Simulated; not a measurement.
AgI: phonon calculation

- system: AgI (P4/nmm, 4 atoms in the cell)
- method: DFT, PBEsol, PAW with the program's default frozen-core files, scalar-relativistic; harmonic phonons by finite displacements, no spin polarisation

The structure derives from an entry of the Crystallography Open Database. It belongs to a series of runs on one base structure; here: volume scaled by 0.970, PAW files.

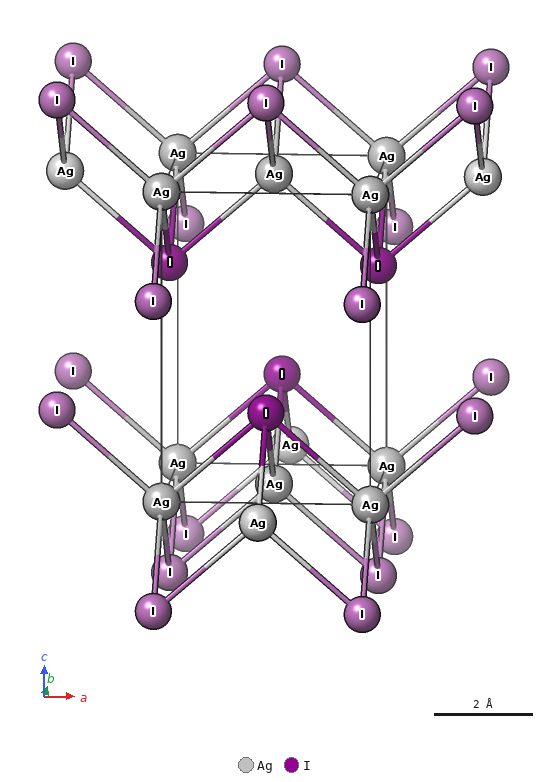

**Figure 1.** The structure as given in the input (ball-and-stick view of the cell of the calculation, seen at an oblique angle; neighbours outside the cell are drawn fainter). An atom can appear more than once, as a periodic image.

**Input**
```yaml
crystal:
  lattice:
    - [4.29080662925, 0.0, 0.0]
    - [0.0, 4.29080662925, 0.0]
    - [0.0, 0.0, 6.46190150588]
  atoms:
    - { symbol: Ag, position: [0.0, 0.0, 0.0] }
    - { symbol: Ag, position: [0.5, 0.5, 0.0] }
    - { symbol: I, position: [0.5, 0.0, 0.291047492655] }
    - { symbol: I, position: [0.0, 0.5, 0.708952507345] }
kpoints:
  mp_grid: { grid: [4, 4, 4] }
scf:
  occupations: { method: fixed }
hamiltonian:
  xc: pbesol
  pseudopotentials: { kind: paw }
phonons:
  supercell: [1, 1, 1]
```

Machine: 1 thread of Intel Xeon (Sapphire Rapids), 32 GiB of memory available, shared host.

Launch command:
```bash
dft run input.yaml --threads 1 --pin off --max-ram 3072MiB --backend cpu --events-out ev --progress --plain --runs-dir out
```

**What the program printed**
```
Engine: dft, x86_64-unknown-linux-gnu
Pseudopotentials: kind: paw
Pseudopotential: Ag, paw, valence charge 19, recommended cutoff 420 eV (normal), Ag.paw
Pseudopotential: I, paw, valence charge 17, recommended cutoff 420 eV (normal), I.paw
Functional definition: PBEsol
  exchange = pbesol_x
  correlation = pbesol_c
Crystal: 4 atoms, lattice volume = 118.970 Å³
Basis set: ecut = 420 eV, 2285 PW (Γ), exchange–correlation on 60×60×90 points (8 copies of the dense FFT grid, shifted against one another)
Bands: 44, of which v1, the nominal top of the filled ones, is band 36 counted from 1 (35 counted from 0)
Symmetry: 16 space group operations
k-points: 18 of 64
Non-local potential: Ag, projectors of the file, l = 0: 3, l = 1: 2, l = 2: 2, l = 3: 1
Non-local potential: I, projectors of the file, l = 0: 2, l = 1: 2, l = 2: 2, l = 3: 2
PAW form: soft (Blöchl's): semilocal exchange-correlation on the pseudo side does not see the compensation charge
PAW frozen core: Ag, regenerated for the run's functional, and the local potential with it (the file was generated under x = pbe(κ = 0.804, μ = 0.2195149727645171), c = pbe(β = 0.06672455060314922))
PAW frozen core: I, regenerated for the run's functional, and the local potential with it (the file was generated under x = pbe(κ = 0.804, μ = 0.2195149727645171), c = pbe(β = 0.06672455060314922))
PAW one-centre angular grid: Ag, 590 points (default); XC on 64 Gauss nodes
PAW one-centre angular grid: I, 590 points (default); XC on 64 Gauss nodes
Initial density: superposition of atomic densities (neutral atoms: chi_scale 0, normalization atom), corrected by the library's trained network
Initial wavefunctions: pseudopotential atomic-orbital guess
Functional: x = pbesol(κ = 0.804, μ = 0.12345679012345678), c = pbesol(β = 0.046)
SCF iter   1: F=—  HF=-29909.831609 eV  |F-HF|=—  |Δ(HF+E_count)|=         —  Δρ=4.54e-3  dr2=2.30e-2  ethr=1.77e-3  ⟨swp⟩=5.1  Hψ=2664  notcnv=0  defer=100
preconditioner: auto → Resta (q_TF=auto, 2.509 Å⁻¹)  ε∞=5.2  [insulator: Δε(μ)=1.157 eV  Ē_g=9.950 eV  n_scr=36 (ndim 8)  ℏωp=20.4 eV  f_vac=0.144  ε∞_Penn≈5.2]
SCF iter   2: F=—  HF=-29909.825716 eV  |F-HF|=—  |Δ(HF+E_count)|=   5.89e-3  Δρ=1.34e-3  dr2=2.47e-3  ethr=3.20e-5  ⟨swp⟩=2.2  Hψ=1292  notcnv=0  defer=108
SCF iter   3: F=—  HF=-29909.825527 eV  |F-HF|=—  |Δ(HF+E_count)|=   1.89e-4  Δρ=6.22e-4  dr2=5.18e-4  ethr=3.43e-6  ⟨swp⟩=2.0  Hψ=1071  notcnv=0  defer=108
SCF iter   4: F=—  HF=-29909.825645 eV  |F-HF|=—  |Δ(HF+E_count)|=   1.19e-4  Δρ=1.45e-4  dr2=4.11e-5  ethr=7.20e-7  ⟨swp⟩=2.0  Hψ=1054  notcnv=0  defer=102
SCF iter   5: F=—  HF=-29909.825737 eV  |F-HF|=—  |Δ(HF+E_count)|=   9.15e-5  Δρ=4.97e-5  dr2=5.18e-6  ethr=5.71e-8  ⟨swp⟩=2.0  Hψ=1055  notcnv=0  defer=101
SCF iter   6: F=—  HF=-29909.825735 eV  |F-HF|=—  |Δ(HF+E_count)|=   1.89e-6  Δρ=1.24e-5  dr2=2.67e-7  ethr=7.19e-9  ⟨swp⟩=2.0  Hψ=1061  notcnv=0  defer=101
SCF iter   7: F=—  HF=-29909.825735 eV  |F-HF|=—  |Δ(HF+E_count)|=   5.45e-7  Δρ=3.62e-6  dr2=1.63e-8  ethr=3.71e-10  ⟨swp⟩=2.0  Hψ=1054  notcnv=0  defer=101
SCF iter   8: F=—  HF=-29909.825735 eV  |F-HF|=—  |Δ(HF+E_count)|=   1.87e-8  Δρ=1.36e-6  dr2=2.57e-9  ethr=2.27e-11  ⟨swp⟩=2.0  Hψ=1243  notcnv=0  defer=101
SCF iter   9: F=—  HF=-29909.825735 eV  |F-HF|=—  |Δ(HF+E_count)|=   2.36e-9  Δρ=3.53e-7  dr2=1.84e-10  ethr=3.58e-12  ⟨swp⟩=2.0  Hψ=1241  notcnv=0  defer=101
SCF iter  10: F=-29909.825735 eV  HF=-29909.825735 eV  |F-HF|=7.28e-12  |Δ(HF+E_count)|=  4.07e-10  Δρ=6.37e-8  dr2=4.71e-12  ethr=1.00e-12  ⟨swp⟩=14.1  Hψ=4315  notcnv=0
SCF 1 converged in 10 iterations: F = -29909.825735 eV  dr2 = 4.71e-12
  greatest PAW one-centre occupation: 1.001 electrons in one spin orbital (limit 2), on the Ag atom at site 1 (counted from 0), in its partial waves of l = 0
Symmetry: 1 space group operations
k-points: 36 of 64 (time reversal used)
Initial density: handed on by an earlier stage of this run
Initial wavefunctions: those handed on with the density
iter 1 solved again at ethr=8.12e-8 eV; its pass at ethr=3.10e-3 eV (dr2=5.85e-5 eV) is discarded
SCF iter   1: F=—  HF=-29909.825700 eV  |F-HF|=—  |Δ(HF+E_count)|=         —  Δρ=8.58e-5  dr2=1.03e-5  ethr=8.12e-8  ⟨swp⟩=3.0  Hψ=6167  notcnv=0  defer=196
preconditioner: auto → Resta (q_TF=auto, 2.509 Å⁻¹)  ε∞=5.2  [insulator: Δε(μ)=1.187 eV  Ē_g=9.978 eV  n_scr=36 (ndim 8)  ℏωp=20.4 eV  f_vac=0.140  ε∞_Penn≈5.2]
SCF iter   2: F=—  HF=-29909.825742 eV  |F-HF|=—  |Δ(HF+E_count)|=   4.12e-5  Δρ=3.50e-5  dr2=1.72e-6  ethr=1.42e-8  ⟨swp⟩=2.0  Hψ=1994  notcnv=0  defer=108
SCF iter   3: F=—  HF=-29909.825728 eV  |F-HF|=—  |Δ(HF+E_count)|=   1.34e-5  Δρ=8.25e-6  dr2=5.55e-8  ethr=2.39e-9  ⟨swp⟩=2.0  Hψ=2052  notcnv=0  defer=108
SCF iter   4: F=—  HF=-29909.825728 eV  |F-HF|=—  |Δ(HF+E_count)|=   5.60e-9  Δρ=1.43e-6  dr2=2.25e-9  ethr=7.72e-11  ⟨swp⟩=2.0  Hψ=2069  notcnv=0  defer=108
SCF iter   5: F=—  HF=-29909.825728 eV  |F-HF|=—  |Δ(HF+E_count)|=  3.78e-10  Δρ=6.69e-7  dr2=5.79e-10  ethr=3.13e-12  ⟨swp⟩=2.0  Hψ=2510  notcnv=0  defer=108
SCF iter   6: F=—  HF=-29909.825728 eV  |F-HF|=—  |Δ(HF+E_count)|=  1.13e-10  Δρ=3.38e-7  dr2=1.32e-10  ethr=1.00e-12  ⟨swp⟩=2.0  Hψ=2699  notcnv=0  defer=108
SCF iter   7: F=—  HF=-29909.825728 eV  |F-HF|=—  |Δ(HF+E_count)|=  1.46e-11  Δρ=8.86e-8  dr2=1.22e-11  ethr=1.00e-12  ⟨swp⟩=1.1  Hψ=1480  notcnv=0  defer=108
SCF iter   8: F=-29909.825728 eV  HF=-29909.825728 eV  |F-HF|=1.46e-11  |Δ(HF+E_count)|=  3.64e-12  Δρ=3.85e-8  dr2=2.00e-12  ethr=1.00e-12  ⟨swp⟩=6.0  Hψ=6509  notcnv=0
SCF 2 converged in 8 iterations: F = -29909.825728 eV  dr2 = 2.00e-12
  greatest PAW one-centre occupation: 1.001 electrons in one spin orbital (limit 2), on the Ag atom at site 0 (counted from 0), in its partial waves of l = 0
Symmetry: 2 space group operations
k-points: 24 of 64 (time reversal used)
iter 1 solved again at ethr=4.05e-8 eV; its pass at ethr=3.10e-3 eV (dr2=2.92e-5 eV) is discarded
SCF iter   1: F=—  HF=-29909.825691 eV  |F-HF|=—  |Δ(HF+E_count)|=         —  Δρ=9.86e-5  dr2=1.19e-5  ethr=4.05e-8  ⟨swp⟩=3.0  Hψ=4075  notcnv=0  defer=132
preconditioner: auto → Resta (q_TF=auto, 2.509 Å⁻¹)  ε∞=5.2  [insulator: Δε(μ)=1.188 eV  Ē_g=9.979 eV  n_scr=36 (ndim 8)  ℏωp=20.4 eV  f_vac=0.141  ε∞_Penn≈5.2]
SCF iter   2: F=—  HF=-29909.825734 eV  |F-HF|=—  |Δ(HF+E_count)|=   4.30e-5  Δρ=4.30e-5  dr2=1.88e-6  ethr=1.66e-8  ⟨swp⟩=2.0  Hψ=1645  notcnv=0  defer=99
SCF iter   3: F=—  HF=-29909.825726 eV  |F-HF|=—  |Δ(HF+E_count)|=   7.99e-6  Δρ=1.23e-5  dr2=1.17e-7  ethr=2.61e-9  ⟨swp⟩=2.0  Hψ=1651  notcnv=0  defer=86
SCF iter   4: F=—  HF=-29909.825726 eV  |F-HF|=—  |Δ(HF+E_count)|=   2.42e-9  Δρ=4.59e-6  dr2=2.68e-8  ethr=1.62e-10  ⟨swp⟩=2.0  Hψ=1655  notcnv=0  defer=86
SCF iter   5: F=—  HF=-29909.825726 eV  |F-HF|=—  |Δ(HF+E_count)|=   4.96e-9  Δρ=1.27e-6  dr2=3.34e-9  ethr=3.72e-11  ⟨swp⟩=2.0  Hψ=1793  notcnv=0  defer=86
SCF iter   6: F=—  HF=-29909.825726 eV  |F-HF|=—  |Δ(HF+E_count)|=  5.35e-10  Δρ=5.01e-7  dr2=4.86e-10  ethr=4.63e-12  ⟨swp⟩=2.0  Hψ=1649  notcnv=0  defer=86
SCF iter   7: F=—  HF=-29909.825726 eV  |F-HF|=—  |Δ(HF+E_count)|=  2.04e-10  Δρ=1.11e-7  dr2=1.94e-11  ethr=1.00e-12  ⟨swp⟩=2.0  Hψ=1411  notcnv=0  defer=86
SCF iter   8: F=-29909.825726 eV  HF=-29909.825726 eV  |F-HF|=7.28e-12  |Δ(HF+E_count)|=  2.18e-11  Δρ=4.32e-8  dr2=2.77e-12  ethr=1.00e-12  ⟨swp⟩=6.0  Hψ=4067  notcnv=0
SCF 3 converged in 8 iterations: F = -29909.825726 eV  dr2 = 2.77e-12
iter 1 solved again at ethr=1.76e-12 eV; its pass at ethr=3.10e-3 eV (dr2=1.26e-9 eV) is discarded
SCF iter   1: F=—  HF=-29909.825689 eV  |F-HF|=—  |Δ(HF+E_count)|=         —  Δρ=1.16e-6  dr2=4.53e-10  ethr=1.76e-12  ⟨swp⟩=3.2  Hψ=4255  notcnv=0  defer=78
preconditioner: auto → Resta (q_TF=auto, 2.509 Å⁻¹)  ε∞=5.2  [insulator: Δε(μ)=1.186 eV  Ē_g=9.977 eV  n_scr=36 (ndim 8)  ℏωp=20.4 eV  f_vac=0.140  ε∞_Penn≈5.2]
SCF iter   2: F=—  HF=-29909.825726 eV  |F-HF|=—  |Δ(HF+E_count)|=   3.67e-5  Δρ=5.71e-7  dr2=1.01e-10  ethr=1.00e-12  ⟨swp⟩=2.0  Hψ=1849  notcnv=0  defer=78
SCF iter   3: F=—  HF=-29909.825726 eV  |F-HF|=—  |Δ(HF+E_count)|=  1.46e-11  Δρ=2.04e-7  dr2=1.53e-11  ethr=1.00e-12  ⟨swp⟩=1.0  Hψ=983  notcnv=0  defer=78
SCF iter   4: F=-29909.825726 eV  HF=-29909.825726 eV  |F-HF|=7.28e-12  |Δ(HF+E_count)|=  1.09e-11  Δρ=3.01e-8  dr2=1.23e-12  ethr=1.00e-12  ⟨swp⟩=5.8  Hψ=4006  notcnv=0
SCF 4 converged in 4 iterations: F = -29909.825726 eV  dr2 = 1.23e-12
SCF converged after 10 iterations
Free energy (F): -29909.825735 eV
Harris-Foulkes:  -29909.825735 eV  (|F-HF|=7.28e-12)
Internal energy: -29909.825735 eV  (E = F + TS)
E sigma→0 (E₀):  -29909.825735 eV
Fermi energy:    8.581921 eV
--- Per-component energies (eV) ---
  E_band       = -1447.922384
  E_kinetic    = 1434.741837
  E_local      = -11179.917033  (includes V_loc(G=0)·N_el)
  E_nonlocal   = -8.459708
  E_hartree    = 5345.058542
  E_xc         = -619.601159
  E_vxc        = -722.800170  (∫ρ·V_xc dr)
  E_paw        = -17145.829043  (= ΣΔE_a)
  E_vpaw       = -1661.604980  (= ΣTr[D̂ρ^β])
  E_aug_tail   = 0.000566  (compensation charges beyond the density's cutoff)
  E_ewald      = -7737.289499
  E_core_change = 1.469762  (= ΣΔE_core)
  E_smearing   = -0.000000  (= −TS)
  E_closure    = -0.000000  (closes the sum)
  Σ components = -29909.825735   (vs F -29909.825735, Δ=0.00e0)
--- Forces (eV/Å), atoms counted from 1 ---
  atom   1  Ag    -0.00000000     0.00000000     0.00000000
  atom   2  Ag     0.00000000     0.00000000    -0.00000000
  atom   3  I     -0.00000000     0.00000000    -0.00000411
  atom   4  I      0.00000000     0.00000000     0.00000411
  max |Σ_I F_I| component: 8.47e-22 eV/Å
--- Band table (eV; the first three rows and the last of 18) ---
  k-point 0: bands = ["-82.3258", "-82.3202", "-45.8903", "-45.8903", "-45.8452", "-45.8452", "-45.8415", "-45.8332", "-36.2738", "-36.2735", "-36.2567", "-36.2567", "-36.2561", "-36.2561", "-36.1982", "-36.1977", "-36.1958", "-36.1953", "-4.5204", "-3.9050", "3.1127", "3.7446", "3.9886", "3.9886", "4.0109", "4.9884", "4.9884", "5.3046", "5.3961", "5.7906", "6.3365", "6.7257", "6.7257", "7.5893", "8.5819", "8.5819", "9.7690", "12.6488", "12.6857", "13.7385", "13.7385", "14.5273", "17.3267", "17.4887"]
  k-point 1: bands = ["-82.3258", "-82.3202", "-45.8903", "-45.8903", "-45.8452", "-45.8452", "-45.8416", "-45.8332", "-36.2738", "-36.2735", "-36.2568", "-36.2568", "-36.2561", "-36.2561", "-36.1981", "-36.1977", "-36.1958", "-36.1954", "-4.4419", "-4.0002", "3.2038", "3.6668", "3.9465", "3.9465", "4.0110", "5.0282", "5.0282", "5.4020", "5.4232", "5.7905", "6.3365", "6.8993", "6.8993", "7.1608", "8.3027", "8.3027", "10.5440", "12.7007", "12.7819", "13.9809", "14.0715", "14.0715", "15.6397", "18.1601"]
  k-point 2: bands = ["-82.3258", "-82.3202", "-45.8903", "-45.8903", "-45.8452", "-45.8452", "-45.8416", "-45.8332", "-36.2738", "-36.2735", "-36.2568", "-36.2568", "-36.2560", "-36.2560", "-36.1980", "-36.1979", "-36.1957", "-36.1954", "-4.2873", "-4.1712", "3.3541", "3.5308", "3.9083", "3.9083", "4.0111", "5.0628", "5.0628", "5.4080", "5.5699", "5.7905", "6.3365", "6.8067", "7.1739", "7.1739", "7.9324", "7.9324", "11.5480", "12.4855", "13.1100", "13.3555", "14.4631", "14.4631", "14.5494", "17.5527"]
  k-point 17: bands = ["-82.3230", "-82.3230", "-45.8947", "-45.8947", "-45.8414", "-45.8414", "-45.8373", "-45.8373", "-36.2733", "-36.2733", "-36.2568", "-36.2568", "-36.2563", "-36.2563", "-36.1972", "-36.1972", "-36.1957", "-36.1957", "-3.8841", "-3.8841", "3.7102", "3.7102", "4.3583", "4.3583", "4.6082", "4.6082", "4.6538", "4.6538", "5.5166", "5.5166", "5.7224", "5.7224", "6.1522", "6.1522", "7.0230", "7.0230", "13.0733", "13.0733", "13.1117", "13.1117", "14.9176", "14.9176", "15.0942", "15.0942"]
--- Phonons: 3 displaced members + reference (amplitude 0.0025 Å, Σ member SCF iterations 20) ---
  symmetry images taken by strict's conditions (phonons.symmetry_images: auto; settled by no image being taken that strict refuses)
  ASR residual: 2.659e-4 → 0.000e0 eV/Å²; symmetrization residual: 1.718e-5 eV/Å²
  largest component of a force at the reference: 4.1e-6 eV/Å
  ASR residual per site (eV/Å²): 2.66e-4 2.66e-4 1.45e-4 1.45e-4
  Γ frequencies (cm⁻¹): 0.00 0.00 0.00 39.94 39.94 67.41 67.41 77.21 109.17 109.17 120.69 129.13
  density of states and harmonic sums: on the 14×14×10 q-mesh, interpolated from the force constants of a 1×1×1 supercell (no non-analytic term)
  largest difference from the sums on the solved wave vectors: F 6.58e-1 eV, S 8.93e-4 and C_V 2.36e-4 eV/K
  zero-point energy: 0.053859 eV/cell   skipped modes (ω ≤ 0): 70, of them read as no rigid motion or as one in doubt: 67 (2.643e-1 modes/cell left out, lowest -32.10 cm⁻¹)   left out of the sums: 2.22e-2 of the cell's modes: C_V's classical limit lies that fraction below 3 k_B per atom; for a crystal, a wire or a layer, F and S can be off by more, and a phonons.interpolated_qmesh denser along its periods is the remedy for the sampling
```

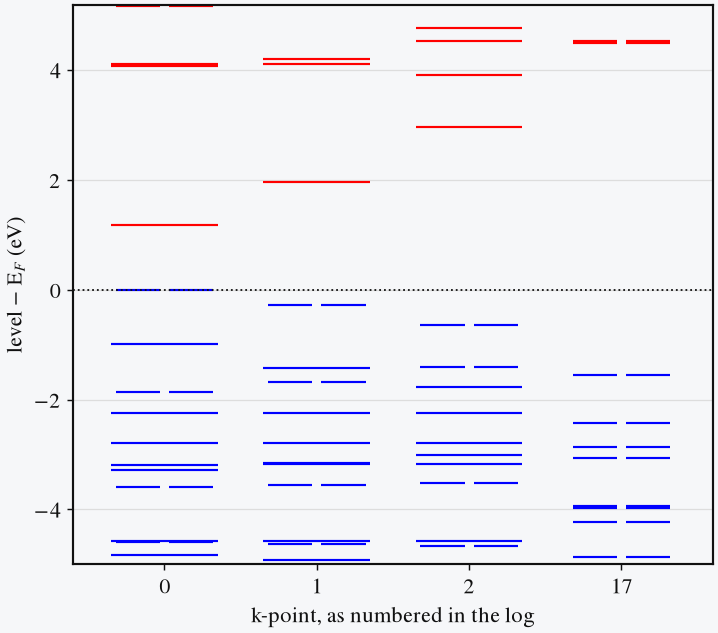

**Figure 2.** Kohn–Sham levels near the Fermi level (dotted) at the few k-points that the log prints; levels within 0.02 eV of each other stand side by side. Among these points the highest filled and lowest empty levels are 1.19 eV apart, which is the gap on the mesh.

**Key numbers**

| quantity | value |
| --- | --- |
| outcome | converged |
| space group (tolerance 0.01 Å) | P4/nmm (129) |
| electrons treated | 72 |
| free energy | −29909.8257 eV |
| Fermi energy | 8.582 eV |
| gap on the k-point mesh | 1.19 eV |
| largest force (length of the vector) | under 0.001 eV/Å |
| wall time | 22 s |
| peak memory | 0.51 GiB |
